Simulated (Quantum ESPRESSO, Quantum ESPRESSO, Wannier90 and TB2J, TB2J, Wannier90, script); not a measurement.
**VSe: do exchange couplings predict the energies of magnetic orders?**

Aim: exchange couplings of VSe from a Wannier model, and a test of them on the energies of other orders.

Main program and level: Quantum ESPRESSO, Wannier90 and TB2J; PBE with U = 3.2 eV on V, plane waves, collinear spins.

The database entry behind the starting cell is an old determination (1939), so it need not match the best structure at ambient conditions.

### 1. Starting point

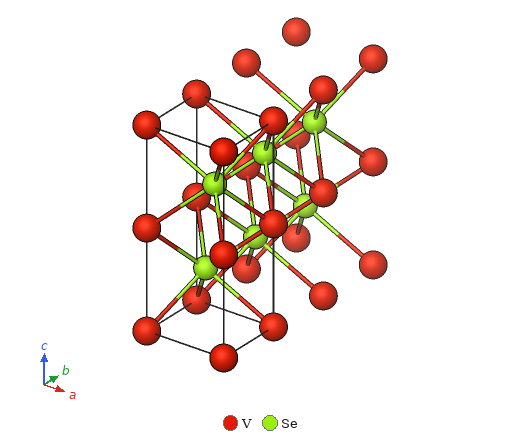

The starting structure, seen slightly off an axis (vanadium red, selenium green). 1×3×1 cells are drawn. Bonds to atoms that aren't drawn are left out. Some periodic images of atoms are drawn too.

The cell is taken from the Crystallography Open Database. 

### 2. The magnetic state

Isotropic couplings come from the two spin channels of a collinear state, so this run has no spin–orbit coupling. It also sets the energy scale for the windows.

Starting order: parallel moments.

File scf.in:

```
&control
  calculation = 'scf', prefix = 'w', outdir = './tmp', pseudo_dir = './pseudo'
/
&system
  ibrav = 0, nat = 4, ntyp = 2
  ecutwfc = 73
  occupations = 'smearing', smearing = 'fd', degauss = 0.003675
  nbnd = 41
  nspin = 2
  starting_magnetization(1) = 0.231
/
&electrons
  conv_thr = 1e-09, mixing_beta = 0.4, mixing_mode = 'plain', electron_maxstep = 100
/
CELL_PARAMETERS angstrom
 3.58200000 0.00000000 0.00000000
 -1.79100000 3.10210300 0.00000000
 0.00000000 0.00000000 5.99200000
ATOMIC_SPECIES
 V 1.0 V.upf
 Se 1.0 Se.upf
ATOMIC_POSITIONS crystal
 V 0.00000000 0.00000000 0.00000000
 V 0.00000000 0.00000000 0.50000000
 Se 0.33333333 0.66666667 0.25000000
 Se 0.66666667 0.33333333 0.75000000
K_POINTS automatic
 7 7 4 0 0 0
HUBBARD ortho-atomic
 U V-3d 3.2
```

Command:

```bash
$ OMP_NUM_THREADS=1 mpirun -n 4 pw.x -nk 4 -in scf.in > scf.out
```

Numbers of over 12 decimals in the logs are rounded to 6 here.

Output:

```text
[excerpt: banner, timings and solver notes left out]
Program PWSCF v.7.5 starts
     bravais-lattice index     =            0
     lattice parameter (alat)  =       6.7690  a.u.
     unit-cell volume          =     449.3143 (a.u.)^3
     number of atoms/cell      =            4
     number of atomic types    =            2
     number of electrons       =        58.00
     number of Kohn-Sham states=           41
     kinetic-energy cutoff     =      73.0000  Ry
     charge density cutoff     =     292.0000  Ry
     scf convergence threshold =      1.0E-09
     mixing beta               =       0.4000
     number of iterations used =            8  plain     mixing
     Exchange-correlation= PBE
                           (   1   4   3   4   0   0   0)
     Hubbard projectors: ortho-atomic
     Hubbard parameters of DFT+U (Dudarev formulation) in eV:
     U(V-3d) =  3.2000
     Internal variables: lda_plus_u =T, lda_plus_u_kind = 0
     Internal variables: orbital_resolved =F, hub_pot_fix =F, apply_U = F
     celldm(1)=   6.768999  celldm(2)=   0.000000  celldm(3)=   0.000000
     celldm(4)=   0.000000  celldm(5)=   0.000000  celldm(6)=   0.000000
     crystal axes: (cart. coord. in units of alat)
               a(1) = (   1.000000   0.000000   0.000000 )
               a(2) = (  -0.500000   0.866025   0.000000 )
               a(3) = (   0.000000   0.000000   1.672808 )
     reciprocal axes: (cart. coord. in units 2 pi/alat)
               b(1) = (  1.000000  0.577350 -0.000000 )
               b(2) = (  0.000000  1.154701  0.000000 )
               b(3) = (  0.000000 -0.000000  0.597797 )
     PseudoPot. # 1 for V  read from file:
     ./pseudo/V.upf
     Pseudo is Norm-conserving + core correction, Zval = 13.0
     Generated using ONCVPSP code by D. R. Hamann
     PseudoPot. # 2 for Se read from file:
     ./pseudo/Se.upf
     Pseudo is Norm-conserving + core correction, Zval = 16.0
     Generated using ONCVPSP code by D. R. Hamann
     atomic species   valence    mass     pseudopotential
     V                13.00     1.00000     V ( 1.00)
     Se               16.00     1.00000     Se( 1.00)
     Starting magnetic structure
     atomic species   magnetization
     V               0.231
     Se              0.000
     24 Sym. Ops., with inversion, found (12 have fractional translation)
[... cut ...]
   -21.1027 -21.0962   1.2525   1.4364   8.9497   9.6860  10.0228  10.5609
    11.0764  11.1175  17.4413  17.6903  17.9420  18.0136  18.3593  18.6225
    19.5451  19.5795  19.6336  19.8717  21.2935  23.6188  23.7671  23.9005
    24.4695
          k = 0.2857 0.4949 0.1494 (  4727 PWs)   bands (ev):
   -47.2042 -47.1926 -33.2573 -33.2569 -33.2563 -33.2562 -33.2512 -33.2504
   -33.2503 -33.2502 -33.2447 -33.2447 -21.2575 -21.1412 -21.1267 -21.1237
   -21.1196 -21.1067   1.2831   1.4135   9.0235   9.3727   9.9478  10.7787
    11.0331  11.3583  17.3364  17.5118  17.8356  18.2758  18.5750  18.8496
    19.4982  19.6148  19.8810  19.9020  21.3610  21.9810  22.9185  23.8869
    24.1681
          k = 0.2857 0.4949-0.2989 (  4732 PWs)   bands (ev):
   -47.1990 -47.1990 -33.2571 -33.2571 -33.2567 -33.2567 -33.2509 -33.2509
   -33.2503 -33.2503 -33.2448 -33.2448 -21.1903 -21.1903 -21.1303 -21.1303
   -21.1167 -21.1167   1.3521   1.3521   9.1207   9.1207  10.2249  10.2249
    11.4714  11.4714  17.2245  17.2245  18.2979  18.2979  18.8527  18.8527
    19.3187  19.3187  20.3225  20.3225  21.3206  21.3206  22.6400  22.6400
    24.6780
     the Fermi energy is    15.1177 ev
!    total energy              =    -780.06381627 Ry
     estimated scf accuracy    <          9.5E-10 Ry
     smearing contrib. (-TS)   =      -0.00000014 Ry
     internal energy E=F+TS    =    -780.06381613 Ry
     The total energy is F=E-TS. E is the sum of the following terms:
     one-electron contribution =    -329.61862884 Ry
     hartree contribution      =     188.91353443 Ry
     xc contribution           =    -143.57774091 Ry
     ewald contribution        =    -495.97508081 Ry
     Hubbard energy            =       0.19410001 Ry
     total magnetization       =     6.00 Bohr mag/cell
     absolute magnetization    =     6.20 Bohr mag/cell
     convergence has been achieved in  13 iterations
     XML data file, charge density, pseudopotentials, collected wavefunctions
     Called by init_run:
     Called by electrons:
     Called by c_bands:
     Called by *egterg:
     Called by h_psi:
                                        0.00s GPU  (     649 calls)
     General routines
     Parallel routines
     Hubbard U routines
=------------------------------------------------------------------------------=
   JOB DONE.
=------------------------------------------------------------------------------=
=------------------------------------------------------------------------------=
   JOB DONE.
=------------------------------------------------------------------------------=
```

Elapsed: 44 s, on 4 MPI ranks of Intel Xeon Platinum 8375C at 2.90GHz (Ice Lake), shared host.

This step gave:

- Fermi energy: 15.12 eV
- magnetization: 6 μB
- absolute magnetization: 6.2 μB

Spin moment in the sphere by atom:

| atom | spin moment in the sphere (μB) |
| --- | --- |
| V1 | 2.52 |
| V2 | 2.52 |
| Se3 | -0.03 |
| Se4 | -0.03 |

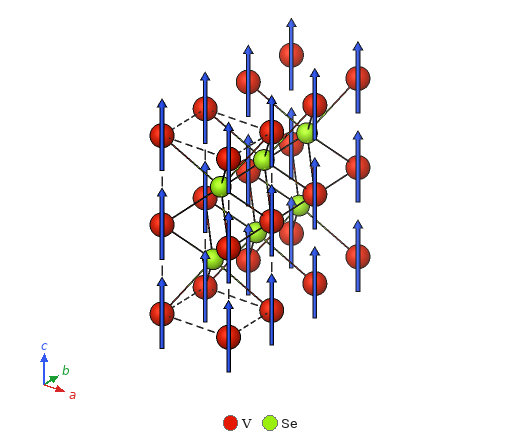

Spin moment in the sphere as arrows, the longest 2.52 μB. Up and down stand for the sign. Arrows give size and sign along the axis of quantisation, drawn up and down the page. Bonds to atoms that aren't drawn are left out. 1×3×1 cells are drawn. Some periodic images of atoms are drawn too.

The run ends ferromagnetic, in the typed pattern.

### 3. States on the Wannier mesh

This interface needs every point of a uniform mesh, without symmetry, and many empty states for the outer window.

File nscf.in:

```
&control
  calculation = 'nscf', prefix = 'w', outdir = './tmp', pseudo_dir = './pseudo', verbosity = 'low'
/
&system
  ibrav = 0, nat = 4, ntyp = 2
  ecutwfc = 73
  occupations = 'smearing', smearing = 'fd', degauss = 0.003675
  nbnd = 50
  nspin = 2
  starting_magnetization(1) = 0.231
  nosym = .true., noinv = .true.
/
&electrons
  conv_thr = 1e-09, mixing_beta = 0.4, mixing_mode = 'plain', electron_maxstep = 100, diago_full_acc = .true.
/
CELL_PARAMETERS angstrom
 3.58200000 0.00000000 0.00000000
 -1.79100000 3.10210300 0.00000000
 0.00000000 0.00000000 5.99200000
ATOMIC_SPECIES
 V 1.0 V.upf
 Se 1.0 Se.upf
ATOMIC_POSITIONS crystal
 V 0.00000000 0.00000000 0.00000000
 V 0.00000000 0.00000000 0.50000000
 Se 0.33333333 0.66666667 0.25000000
 Se 0.66666667 0.33333333 0.75000000
K_POINTS crystal
75
 0.0000000000 0.0000000000 0.0000000000 0.01333333
 0.0000000000 0.0000000000 0.3333333333 0.01333333
 0.0000000000 0.0000000000 0.6666666667 0.01333333
 ... (the rest of the uniform mesh)
HUBBARD ortho-atomic
 U V-3d 3.2
```

Command:

```bash
$ OMP_NUM_THREADS=1 mpirun -n 4 pw.x -nk 4 -in nscf.in > nscf.out
```

Output:

```text
[excerpt: banner, timings and solver notes left out]
[banner, memory and clock lines left out]
     bravais-lattice index     =            0
     lattice parameter (alat)  =       6.7690  a.u.
     unit-cell volume          =     449.3143 (a.u.)^3
     number of atoms/cell      =            4
     number of atomic types    =            2
     number of electrons       =        58.00
     number of Kohn-Sham states=           50
     kinetic-energy cutoff     =      73.0000  Ry
     charge density cutoff     =     292.0000  Ry
[...]
-0.000 -0.056 -0.000  0.000  0.072
     Number of occupied Hubbard levels =    7.6902
     Atomic wfc used for Hubbard projectors are orthogonalized
     Starting wfcs are   38 randomized atomic wfcs +   12 random wfcs
     Band Structure Calculation
     End of band structure calculation
     Number of k-points >= 100: set verbosity='high' to print the bands.
     the Fermi energy is    15.1241 ev
     (compare with:    15.1177 eV, computed in scf)
     XML data file, pseudopotentials, collected wavefunctions
                                        0.00s GPU  (    1495 calls)
     Hubbard U routines
     Hubbard U routines
```

The job ended after 87 s (4 MPI ranks; 5.8 min of CPU time).

### 4. The interface to Wannier90, spin up

Overlaps and projections are written for Wannier90; the same call with spin_component = 'down' serves the other channel.

File pw2wan.in:

```
&inputpp
  outdir = './tmp', prefix = 'w', seedname = 'w_up'
  write_mmn = .true., write_amn = .true., spin_component = 'up'
/
```

Command:

```bash
$ OMP_NUM_THREADS=1 mpirun -n 4 pw2wannier90.x -in pw2wan.in > pw2wannier90_up.out
```

Output:

```text
[excerpt: banner, timings and solver notes left out]
[banner, memory and clock lines left out]
     Reading nscf_save data
     ./tmp/w.save/
     IMPORTANT: XC functional enforced from input :
     Exchange-correlation= PBE
                           (   1   4   3   4   0   0   0)
     Any further DFT definition will be discarded
     Please, verify this is what you really want
     Reading collected, re-writing distributed wavefunctions
      Spin CASE ( up )
  Wannier mode is: standalone
  -----------------
  *** Reading nnkp
  -----------------
[...]
[... cut ...]
    0.500005    0.288672    1.254606  1  2  1    1.000000
    0.500005    0.288672    1.254606  1  3  1    1.000000
  Reading data about k-point neighbours
  All neighbours are found
  Opening pp-files
  *** Compute  A projections
  Number of local k points =      150
  AMN calculated
  ---------------
  *** Compute  M
  ---------------
  Number of local k points =      150
  MMN calculated
  *** Orbital terms are not computed
  *** SHC terms are not computed
  ----------------
  *** Write bands
  ----------------
  *** Plot info is not printed
  *** Parity info is not printed
  ------------
  *** Stop pp
  ------------
     Internal routines:
     Internal routines:
```

Wall time 18 s (4 MPI ranks).

### 5. Wannier90, spin up

The subspace is chosen for smoothness across the zone with the frozen states kept; with no localisation steps the functions are the projections of the trial orbitals on that subspace.

File w_up.win:

```
num_wann = 20
num_bands = 32
exclude_bands = 1-18
dis_win_max = 27.37
dis_froz_max = 18.12
dis_num_iter = 200
dis_conv_tol = 1e-7
dis_mix_ratio = 0.8
num_iter = 0
conv_tol = 1e-6
conv_window = 4
num_print_cycles = 50
guiding_centres = true
write_hr = true
write_xyz = true
begin projections
f=0.000000,0.000000,0.000000:s;d
f=0.000000,0.000000,0.500000:s;d
f=0.333333,0.666667,0.250000:s;p
f=0.666667,0.333333,0.750000:s;p
end projections
begin unit_cell_cart
ang
 3.58200000 0.00000000 0.00000000
 -1.79100000 3.10210300 0.00000000
 0.00000000 0.00000000 5.99200000
end unit_cell_cart
begin atoms_frac
V 0.00000000 0.00000000 0.00000000
V 0.00000000 0.00000000 0.50000000
Se 0.33333333 0.66666667 0.25000000
Se 0.66666667 0.33333333 0.75000000
end atoms_frac
mp_grid = 5 5 3
begin kpoints
 0.0000000000 0.0000000000 0.0000000000
 0.0000000000 0.0000000000 0.3333333333
 0.0000000000 0.0000000000 0.6666666667
 ... (the rest of the uniform mesh)
end kpoints
```

Command:

```bash
$ OMP_NUM_THREADS=1 mpirun -n 4 wannier90.x w_up > wannier90_up.out
```

Output:

```text
[excerpt: banners, tables of k-points and intermediate centres left out]
                                    SYSTEM
                                    ------
                              Lattice Vectors (Ang)
                    a_1     3.582000   0.000000   0.000000
                    a_2    -1.791000   3.102103   0.000000
                    a_3     0.000000   0.000000   5.992000
                   Unit Cell Volume:      66.58150  (Ang^3)
                        Reciprocal-Space Vectors (Ang^-1)
                    b_1     1.754100   1.012730  -0.000000
[...]
 All done: wannier90 exiting
```

Wannier90's subspace iteration was stopped at its cap, which is common practice; the check of the interpolation is the first test of the model.

Numbers from this step:

```
gauge-invariant spread : 26.07 Å²
diagonal spread        : 3.421 Å²
off-diagonal spread    : 16.08 Å²
total spread           : 45.57 Å²
```

Interpolated by postw90 (geninterp) along a path through the zone, the model misses the run's bands near the Fermi energy by 25 meV r.m.s. (110 meV at most).

### 6. Wannier90, spin down

w_dn.win is the same file as w_up.win; the overlaps are those of the other spin channel.

Command:

```bash
$ OMP_NUM_THREADS=1 mpirun -n 4 wannier90.x w_dn > wannier90_dn.out
```

Output:

```text
[excerpt: banners, tables of k-points and intermediate centres left out]
                                    SYSTEM
                                    ------
                              Lattice Vectors (Ang)
                    a_1     3.582000   0.000000   0.000000
                    a_2    -1.791000   3.102103   0.000000
                    a_3     0.000000   0.000000   5.992000
                   Unit Cell Volume:      66.58150  (Ang^3)
                        Reciprocal-Space Vectors (Ang^-1)
                    b_1     1.754100   1.012730  -0.000000
[...]
 All done: wannier90 exiting
```

Wannier90's subspace iteration was stopped at its cap, which is common practice; the check of the interpolation is the first test of the model.

Read from the output:

```yaml
gauge_invariant_spread: 25.65 Å²
diagonal_spread: 2.236 Å²
off_diagonal_spread: 16.74 Å²
total_spread: 44.62 Å²
```

Interpolated by postw90 (geninterp) along a path through the zone, the model misses the run's bands near the Fermi energy by 38 meV r.m.s. (144 meV at most).

### 7. Couplings by TB2J, mesh 7×7×5

TB2J builds Green's functions from the two spin models and rotates the on-site exchange splitting of each magnetic atom.

Command:

```bash
$ OMP_NUM_THREADS=1 wann2J.py --posfile POSCAR --efermi 15.1177 --kmesh 7 7 5 --elements V --prefix_up w_up --prefix_down w_dn --emin -16.9 --nz 60 --rcut 8 --np 1 --output_path TB2J_results > tb2j.out
```

Output:

```text
TB2J version 0.9.22
Copyright (C) 2018-2026  TB2J group.
This software is distributed with the 2-Clause BSD License, without any warranty. For more details, see the LICENSE file delivered with this software.
Reading atomic structure from file ./POSCAR.
Reading Wannier90 hamiltonian: spin up.
Reading Wannier90 hamiltonian: spin down.
Starting to calculate exchange.
Using CPU for calculation.
starting to prepare eigenvalues and eigenvectors for 245 k-points...
Finished preparing eigenvalues and eigenvectors.
starting to prepare eigenvalues and eigenvectors for 245 k-points...
Finished preparing eigenvalues and eigenvectors.
A gap is found at -16.172803, set emin to it.
Green's function Calculation started.
All calculation finished. The results are in TB2J_results directory.
```

Hardware: 1 MPI rank.

The first shells (meV; mean, least and largest); the sums below use all pairs:

```csv
pair,distance (Å),pairs,mean,least,largest
V-V,2.996,4,-60.5,-60.5,-60.4
V-V,3.582,12,-15.7,-16.0,-15.2
V-V,4.670,24,1.95,1.34,2.75
V-V,5.992,4,3.25,3.24,3.27
V-V,6.204,12,0.449,0.394,0.517
V-V,6.890,24,-0.212,-0.262,-0.146
V-V,6.981,24,0.374,0.313,0.417
V-V,7.164,12,-0.348,-0.364,-0.330
```

(Part 1 of 2 ends here.)

[Logs and program files are shortened in this print: banners, set-up blocks, solver, clock and traceback lines can be left out without a mark of their own.]

[Logs are printed without paths, hosts, clocks, repeated set-up lines and the standing remarks that a program may print on its own settings, such as how far it seeks lower states.]

[Hosts, paths, dates, database ids (printed as entryN), source tags and the programs' standing remarks are cut or masked in the printed files.]

[Where a cell is said to come from a database of computed structures, the database is the Materials Project.]

[Lattice constants of own cells that a recipe calls measured were typed without a cited source.]
